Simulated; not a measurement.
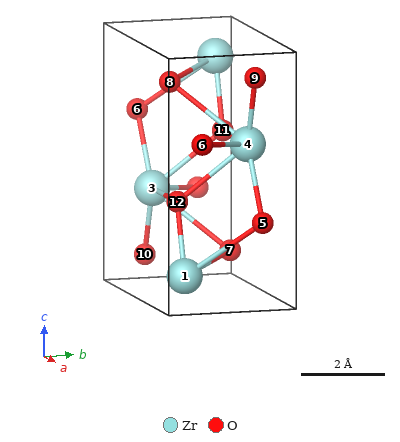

Figure 1. The structure (ball-and-stick view of the cell of the calculation, seen slightly off an axis; atoms are numbered from 1 in the order of the input).

# Single-point calculation of ZrO$_{2}$

- system: ZrO$_{2}$ (Pnma, 12 atoms in the cell)
- method: DFT LDA, scalar-relativistic, plane waves, PAW, PAW set soft_1, no spin polarisation

The structure derives from a Materials Project entry. Figures and captions count atoms from 1; the log counts them from 0 in places.

## The input
```yaml
crystal:
  lattice:
    - [5.443400732, 0.0, 0.0]
    - [0.0, 3.2388853118, 0.0]
    - [0.0, 0.0, 6.3367277657]
  atoms:
    - { symbol: Zr, position: [0.7543755766, 0.25, 0.1131268323] }
    - { symbol: Zr, position: [0.2456244234, 0.75, 0.8868731677] }
    - { symbol: Zr, position: [0.2543755766, 0.25, 0.3868731677] }
    - { symbol: Zr, position: [0.7456244234, 0.75, 0.6131268323] }
    - { symbol: O, position: [0.9743363865, 0.75, 0.3377933686] }
    - { symbol: O, position: [0.0256636135, 0.25, 0.6622066314] }
    - { symbol: O, position: [0.4743363865, 0.75, 0.1622066314] }
    - { symbol: O, position: [0.5256636135, 0.25, 0.8377933686] }
    - { symbol: O, position: [0.859469911, 0.75, 0.8872466385] }
    - { symbol: O, position: [0.140530089, 0.25, 0.1127533615] }
    - { symbol: O, position: [0.359469911, 0.75, 0.6127533615] }
    - { symbol: O, position: [0.640530089, 0.25, 0.3872466385] }
basis:
  ecutwfc: 520.0
kpoints:
  mp_grid: { grid: [4, 8, 4] }
hamiltonian:
  xc: lda
  pseudopotentials: { kind: paw, paw: { folder: soft_1 } }
scf:
  occupations: { method: gaussian, width: 0.05 }
output:
  forces: true
  stress: true
  eigenvalues: true
  write_density: true
  write_potential: true
  elf: true
  volumetric_format: npy
```

Hardware: 4 threads of Arm Neoverse V2, 24 GiB of memory available, shared host.

Command:
```bash
dft run input.yaml --threads 4 --pin off --max-ram 8192MiB --backend cpu --events-out ev --progress --plain --runs-dir out
```

## The program's output
```
Warning: [file] the record states the generating functional pbe (its physics header spells it `PBE`), which answers neither for hamiltonian.xc's functional nor for the lda family's — results may be inconsistent (PPs are generated against a specific XC)
Warning: [file] the record states the generating functional pbe (its physics header spells it `PBE`), which answers neither for hamiltonian.xc's functional nor for the lda family's — results may be inconsistent (PPs are generated against a specific XC)
Engine: dft, aarch64-unknown-linux-gnu
Pseudopotentials: kind: paw
Pseudopotential: Zr, paw, valence charge 12, recommended cutoff 420 eV (normal), [file]
Pseudopotential: O, paw, valence charge 6, recommended cutoff 420 eV (normal), [file]
Functional definition: SPW92
  exchange = slater_x
  correlation = pw_c
Crystal: 12 atoms, lattice volume = 111.720 Å³
Basis set: ecut = 520 eV, 3015 PW (Γ)
Bands: 60, of which v1, the nominal top of the filled ones, is band 48 counted from 1 (47 counted from 0)
Symmetry: 8 space group operations
Space group: Pnma (ITA 62), of the structure as read, at distance tolerance 4.8e-5 Å
k-points: 45 of 128
Non-local potential: Zr, projectors of the file, l = 0: 3, l = 1: 2, l = 2: 2, l = 3: 1
Non-local potential: O, projectors of the file, l = 0: 2, l = 1: 2, l = 2: 1
PAW form: soft (Blöchl's): semilocal exchange-correlation on the pseudo side does not see the compensation charge
PAW frozen core: Zr, regenerated for the run's functional, and the local potential with it (the file was generated under x = pbe(κ = 0.804, μ = 0.2195149727645171), c = pbe(β = 0.06672455060314922))
PAW frozen core: O, regenerated for the run's functional, and the local potential with it (the file was generated under x = pbe(κ = 0.804, μ = 0.2195149727645171), c = pbe(β = 0.06672455060314922))
PAW one-centre angular grid: Zr, 590 points (default); XC on 64 Gauss nodes
PAW one-centre angular grid: O, 110 points (default); XC on 64 Gauss nodes
Initial density: superposition of atomic densities (chi_scale 0.1, normalization cell, long waves kept (reshape's long-wave potential 0.00 eV rms))
Initial wavefunctions: pseudopotential atomic-orbital guess
Functional: x = slater, c = lda
SCF iter   1: F=—  HF=-20771.700962 eV  |F-HF|=—  |Δ(HF+E_count)|=         —  Δρ=6.68e-2  dr2=3.55e0  ethr=3.10e-3  ⟨swp⟩=6.0  Hψ=10296  notcnv=0  defer=8
preconditioner: auto → Resta (q_TF=auto, 2.660 Å⁻¹)  ε∞=4.5  [insulator: Δε(μ)=2.221 eV  Ē_g=17.531 eV  σ=0.050 eV  W_gap=1.00  n_scr=38 (ndim 8)  ℏωp=33.0 eV  f_vac=0.000  D(μ)=0.00/eV (n_scr^D=0)  ε∞_Penn≈4.5]
SCF iter   2: F=—  HF=-20771.248481 eV  |F-HF|=—  |Δ(HF+E_count)|=   4.52e-1  Δρ=3.36e-2  dr2=7.50e-1  ethr=3.10e-3  ⟨swp⟩=2.0  Hψ=4487  notcnv=0  defer=246
SCF iter   3: F=—  HF=-20771.171065 eV  |F-HF|=—  |Δ(HF+E_count)|=   7.74e-2  Δρ=1.45e-2  dr2=1.80e-1  ethr=7.82e-4  ⟨swp⟩=2.4  Hψ=4251  notcnv=0  defer=246
SCF iter   4: F=—  HF=-20771.140358 eV  |F-HF|=—  |Δ(HF+E_count)|=   3.07e-2  Δρ=2.82e-3  dr2=6.02e-3  ethr=1.87e-4  ⟨swp⟩=2.0  Hψ=4140  notcnv=0  defer=246
SCF iter   5: F=—  HF=-20771.140784 eV  |F-HF|=—  |Δ(HF+E_count)|=   4.26e-4  Δρ=1.63e-3  dr2=1.97e-3  ethr=6.27e-6  ⟨swp⟩=2.0  Hψ=4230  notcnv=0  defer=245
SCF iter   6: F=—  HF=-20771.140506 eV  |F-HF|=—  |Δ(HF+E_count)|=   2.78e-4  Δρ=2.28e-4  dr2=2.78e-5  ethr=2.06e-6  ⟨swp⟩=2.0  Hψ=3794  notcnv=0  defer=245
SCF iter   7: F=—  HF=-20771.140508 eV  |F-HF|=—  |Δ(HF+E_count)|=   2.31e-6  Δρ=3.05e-5  dr2=8.23e-7  ethr=2.89e-8  ⟨swp⟩=2.5  Hψ=4461  notcnv=0  defer=245
SCF iter   8: F=-20771.140508 eV  HF=-20771.140508 eV  |F-HF|=2.11e-10  |Δ(HF+E_count)|=   3.05e-8  Δρ=3.73e-6  dr2=9.82e-9  ethr=1.04e-10  ⟨swp⟩=16.2  Hψ=20497  notcnv=0
SCF 1 converged in 8 iterations: F = -20771.140508 eV  dr2 = 9.82e-9
  greatest PAW one-centre occupation: 0.994 electrons in one spin orbital (limit 2), on the Zr atom at site 1 (counted from 0), in its partial waves of l = 0
SCF converged after 8 iterations
Free energy (F): -20771.140508 eV
Harris-Foulkes:  -20771.140508 eV  (|F-HF|=2.11e-10)
Internal energy: -20771.140508 eV  (E = F + TS)
E sigma→0 (E₀):  -20771.140508 eV
Fermi energy:    15.910855 eV
--- Per-component energies (eV) ---
  E_band       = 2.100521
  E_kinetic    = 2651.770241
  E_local      = -3613.441330  (includes V_loc(G=0)·N_el)
  E_nonlocal   = 746.080465
  E_hartree    = 1221.849620
  E_xc         = -1195.675119
  E_vxc        = -1477.823414  (∫ρ·V_xc dr)
  E_paw        = -12652.349199  (= ΣΔE_a)
  E_vpaw       = -748.185868  (= ΣTr[D̂ρ^β])
  E_aug_tail   = 0.001695  (compensation charges beyond the density's cutoff)
  E_ewald      = -7931.633853
  E_core_change = 2.256972  (= ΣΔE_core)
  E_smearing   = -0.000000  (= −TS)
  E_closure    = -0.000000  (closes the sum)
  Σ components = -20771.140508   (vs F -20771.140508, Δ=0.00e0)
--- Forces (eV/Å), atoms counted from 1 ---
  atom   1  Zr     0.68425823     0.00000000    -3.54159084
  atom   2  Zr    -0.68425823     0.00000000     3.54159084
  atom   3  Zr     0.68425823     0.00000000     3.54159084
  atom   4  Zr    -0.68425823     0.00000000    -3.54159084
  atom   5  O      0.22775792     0.00000000     0.45653795
  atom   6  O     -0.22775792     0.00000000    -0.45653795
  atom   7  O      0.22775792     0.00000000    -0.45653795
  atom   8  O     -0.22775792     0.00000000     0.45653795
  atom   9  O      1.28583336     0.00000000     6.29725316
  atom  10  O     -1.28583336     0.00000000    -6.29725316
  atom  11  O      1.28583336     0.00000000    -6.29725316
  atom  12  O     -1.28583336     0.00000000     6.29725316
  max |Σ_I F_I| component: 8.88e-16 eV/Å
--- Stress (GPa, compression-positive) ---
       16.065801       0.000000       0.000000
        0.000000      16.899651       0.000000
        0.000000       0.000000      38.726009
  P = ⅓ Tr σ = 23.8972 GPa (238.972 kbar)
--- Band table (eV; the first three rows and the last of 45) ---
  k-point 0: bands = ["-32.7367", "-32.6403", "-32.6248", "-32.6191", "-12.2077", "-11.9892", "-11.4570", "-11.3138", "-11.1451", "-10.9642", "-10.7272", "-10.7146", "-10.5387", "-10.5331", "-10.5301", "-10.5174", "-4.0242", "-2.5167", "-1.5028", "-1.3867", "-1.3376", "-1.1791", "-0.9812", "-0.9650", "9.1928", "9.2332", "9.2670", "9.8852", "9.9219", "10.2251", "10.5750", "10.7732", "10.7941", "10.9112", "11.1394", "11.1559", "11.6238", "11.7425", "12.0686", "12.3236", "12.7992", "12.9638", "12.9885", "13.0299", "13.3639", "14.1907", "14.4253", "14.8577", "16.9640", "18.4642", "19.1685", "19.4428", "20.0204", "20.0708", "20.1463", "20.5038", "20.7722", "20.8120", "20.9092", "21.0544"]
  k-point 1: bands = ["-32.7258", "-32.6630", "-32.6169", "-32.6155", "-12.1060", "-11.8706", "-11.5195", "-11.3833", "-11.2530", "-10.9605", "-10.7541", "-10.6941", "-10.5787", "-10.5581", "-10.5259", "-10.5057", "-3.7042", "-2.2860", "-2.0478", "-1.3444", "-1.3203", "-1.2250", "-0.9761", "-0.9507", "8.9852", "9.3230", "9.4655", "9.4723", "10.0287", "10.1439", "10.3284", "10.8032", "10.9296", "11.1489", "11.2359", "11.3392", "11.4428", "12.0071", "12.0236", "12.3120", "12.5657", "12.7955", "13.0915", "13.4565", "13.6556", "14.1207", "14.1658", "14.6937", "17.1883", "18.7624", "18.9017", "19.4727", "19.7544", "20.0095", "20.0132", "20.1171", "20.4461", "20.9118", "21.2424", "21.4836"]
  k-point 2: bands = ["-32.6974", "-32.6974", "-32.6132", "-32.6132", "-11.8420", "-11.8420", "-11.5697", "-11.5697", "-11.1818", "-11.1818", "-10.6436", "-10.6436", "-10.6414", "-10.6414", "-10.5112", "-10.5112", "-2.9227", "-2.9227", "-1.7666", "-1.7666", "-1.2601", "-1.2601", "-0.9594", "-0.9594", "8.9946", "8.9946", "9.4970", "9.4970", "10.3452", "10.3452", "10.4532", "10.4532", "10.6894", "10.6894", "11.4778", "11.4778", "11.8654", "11.8654", "12.0838", "12.0838", "12.8588", "12.8588", "13.3522", "13.3522", "13.9997", "13.9997", "14.2048", "14.2048", "17.9207", "17.9207", "19.3900", "19.3900", "19.5202", "19.5202", "19.8363", "19.8363", "21.1009", "21.1009", "21.4953", "21.4953"]
  k-point 44: bands = ["-32.6055", "-32.6055", "-32.6055", "-32.6055", "-11.7693", "-11.7693", "-11.7693", "-11.7693", "-11.0803", "-11.0803", "-11.0803", "-11.0803", "-10.7461", "-10.7461", "-10.7461", "-10.7461", "-2.1490", "-2.1490", "-2.1490", "-2.1490", "-1.2710", "-1.2710", "-1.2710", "-1.2710", "8.7354", "8.7354", "8.7354", "8.7354", "9.7151", "9.7151", "9.7151", "9.7151", "10.9990", "10.9990", "10.9990", "10.9990", "12.3705", "12.3705", "12.3705", "12.3705", "13.6433", "13.6433", "13.6433", "13.6433", "14.1018", "14.1018", "14.1018", "14.1018", "20.3591", "20.3591", "20.3591", "20.3591", "21.0624", "21.0624", "21.0624", "21.0624", "21.7658", "21.7658", "21.7658", "21.7658"]
```

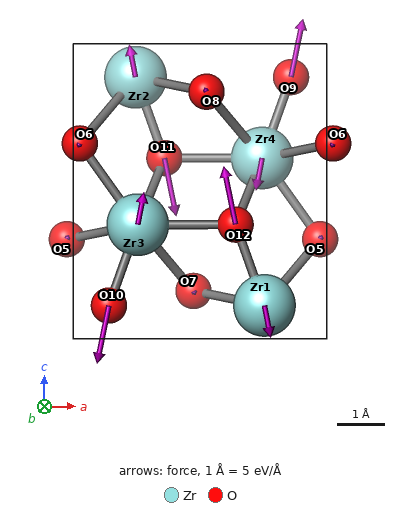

Figure 2. Forces on the atoms as pink arrows (ball-and-stick view of the cell of the calculation, along the b axis; atoms are numbered from 1 in the order of the input). The largest act on O9, O10, O11, O12 (6.43 eV/Å); all 4 Zr atoms (3.61 eV/Å). The geometry is not a stationary point of this energy.

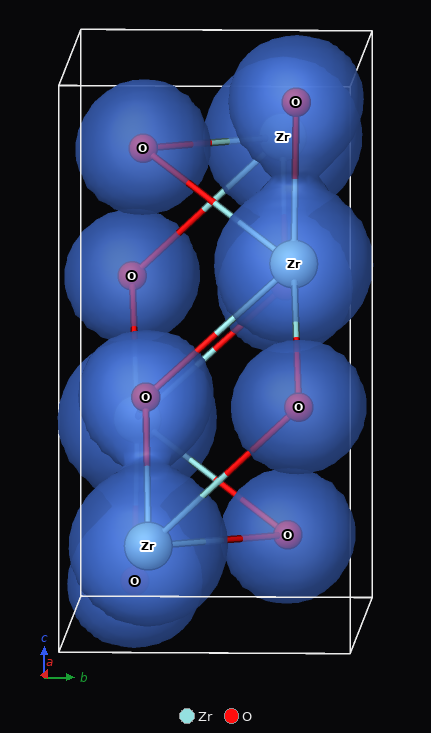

Figure 3. Isosurface of the valence pseudo-density at 1 e/Å³ (blue), seen at an oblique angle. Sticks mark near contacts. The outline is the cell set on symmetry axes. At this value the density breaks into separate islands; it holds about 70 % of the electrons treated as valence (semicore included). It is pinched off along the Zr–O (2.10 Å) contacts. On the grid the lowest density along these lines, outside the cores, is 1.2 e/Å³ (Zr–O, 1.84 Å) and 0.66 e/Å³ (Zr–O, 2.10 Å). In a PAW calculation such maps are meaningful between the atoms, not at the nuclei.

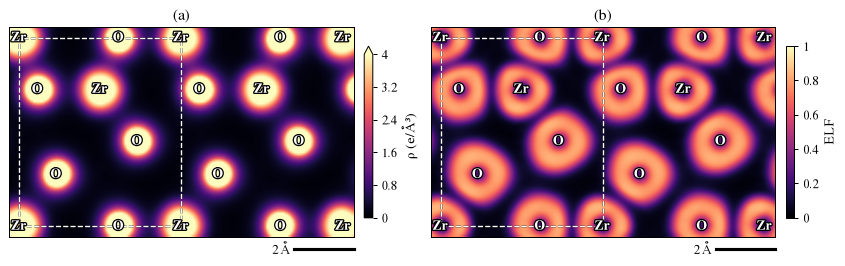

Figure 4. (a) valence pseudo-density; (b) electron localisation function on the (010) plane of the conventional cell. The section cuts through Zr and O sites. Zr–O (1.84 Å): ρ is about 1.3 e/Å³ halfway; the ELF peaks at about 0.80 in the valence shell of O, 0.5 Å from its nucleus, and drops to about 0.35 between the two atoms. Zr–O (2.10 Å): ρ at the midpoint is about 0.68 e/Å³; the ELF peaks at about 0.85 in the valence shell of O, 0.6 Å from its nucleus, and drops to about 0.20 between the two atoms. Away from the nuclei the density in this plane falls to 0.08 e/Å³ at its lowest. The strong features right at Zr lie inside the PAW spheres (semicore, d or f shells) and say nothing about bonding.

## Summary

```tsv
quantity	value
outcome	converged
space group (tolerance 0.01 Å)	Pnma (62)
electrons treated	96
free energy	−20771.1405 eV
Fermi energy	15.911 eV
gap on the k-point mesh	2.11 eV
pressure	23.90 GPa
largest force (length of the vector)	6.427 eV/Å
wall time	9.5 s (CPU time 37 s)
peak memory	0.67 GiB
```

## Notes

Warnings of the run: the PAW datasets were made with another functional.
